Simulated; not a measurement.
**B₂ (triplet): inputs that go wrong at distance B1–B2 = 2.897 Å**

2 inputs are run for B₂ (triplet) as typed; the log has to tell whether the result can be used and what must change.

Program: an electronic-structure code, Gaussian basis. Level of theory: the settings change from run to run. These are calculated values, not measurements.

16 further runs of the same task are left out: 8 that didn't finish, 8 set aside as unsound or not needed.

### Step 1. The geometry

The geometry derives from a PBE0/def2-TZVP stationary point (not a proven minimum). One bond is set to the value named and the two fragments are kept rigid.

2 atoms, charge 0, spin multiplicity 3.

Atoms are counted from 1 here; the program's logs count them from 0.

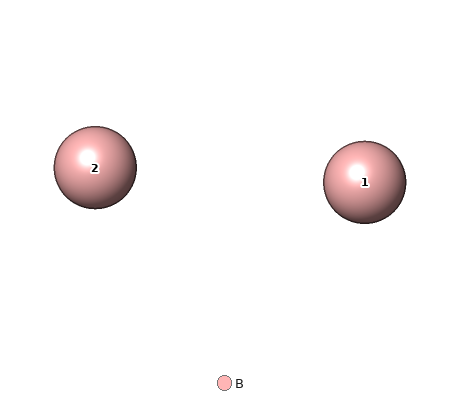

The geometry (boron pink); atoms are numbered from 1 in the order of the file.

### Step 2. Input 1

in.yaml

```yaml
crystal:
  periodic: [false, false, false]
  atoms:
    - {symbol: B, position_ang: [0.000000, 0.000000, 0.000000]}
    - {symbol: B, position_ang: [0.000000, 0.000000, 2.897000]}
basis:
  gaussian: {orbitals: def2-SVP}
magnetization: {spin_polarized: false, initial_magnetization: 2}
correlation: {active_space: {ras: {orbitals: [2, 2, 22], electrons: 3, max_holes: 2, max_particles: 2}, fixed_orbitals: true}}
scf: {lower_state_search: off}
```

Run with:

```sh
$ dft run in.yaml --threads 1 --pin off --events-out ev --progress --plain --max-ram 2393MiB
```

What it wrote:

```text
Functional definition: HF
  name "HF"
  cite "Fock, Z. Phys. 61, 126 (1930) doi:10.1007/BF01340294"
  parent pbe
  exchange = exact_x
  correlation = 0
these checks for a lower state are left out or cut short: stability, starts, cluster_reference, orbital_swaps, neighbouring_geometries, increment
288 factors; integrals over basis functions are off by at most 6.2e-4 eV
mean field evaluation 1: about -1332.2237 eV, gradient 3.1e0 eV
mean field evaluation 2: about -1332.2244 eV, gradient 3.1e0 eV
mean field evaluation 4: about -1332.3831 eV, gradient 3.2e-1 eV
mean field evaluation 8: about -1332.3839 eV, gradient 7.6e-4 eV
mean field evaluation 16: about -1332.3839 eV, gradient 1.3e-6 eV
mean field -1332.38388003 eV, -48.9642044689 hartree, gradient 1.2e-6 eV, S^2 2.000000; 0 other end points of the search recorded, 0 dependent functions left out
reference -1332.38388003 eV, -48.9642044689 hartree; 6, 4 occupied and 22, 24 virtual orbitals, 288 factors
Error: 3 electrons in 26 orbitals form no window around the highest filled level of the reference
```

It took 0.09 s on 1 thread of Arm Neoverse V1, shared host.

Diagnosis: The run stopped with an error. The electron count of the restricted space is wrong. To mend it, count the correlated electrons again.

### Step 3. Input 2

in.yaml

```yaml
crystal:
  periodic: [false, false, false]
  atoms:
    - {symbol: B, position_ang: [0.000000, 0.000000, 0.000000]}
    - {symbol: B, position_ang: [0.000000, 0.000000, 2.897000]}
basis:
  gaussian: {orbitals: def2-mTZVP}
magnetization: {spin_polarized: false, initial_magnetization: 2}
hamiltonian: {xc: pbe0}
correlation: {method: sc_nevpt2, electrons: outside_noble_gas, active_space: {window: {electrons: 4, orbitals: 4}}}
scf: {lower_state_search: off}
```

Launched as before.

What it wrote:

```text
Error: invalid value for `correlation.active_space`: it starts from restricted Hartree–Fock orbitals; set hamiltonian.xc: hf without magnetization.spin_polarized
```

It took 0.03 s on 1 thread of Arm Neoverse V1, shared host.

Diagnosis: The run was refused. An active space is asked on a functional's orbitals. To mend it, start from Hartree-Fock.

### Step 4. How the runs ended

| input | level | ended | cause | time |
| --- | --- | --- | --- | --- |
| 1 | CISD/def2-SVP | stopped by an error | the electron count of the restricted space is wrong | 0.09 s |
| 2 | NEVPT2(4,4)/def2-mTZVP | refused | an active space is asked on a functional's orbitals | 0.03 s |

1 stopped by an error, 1 refused.
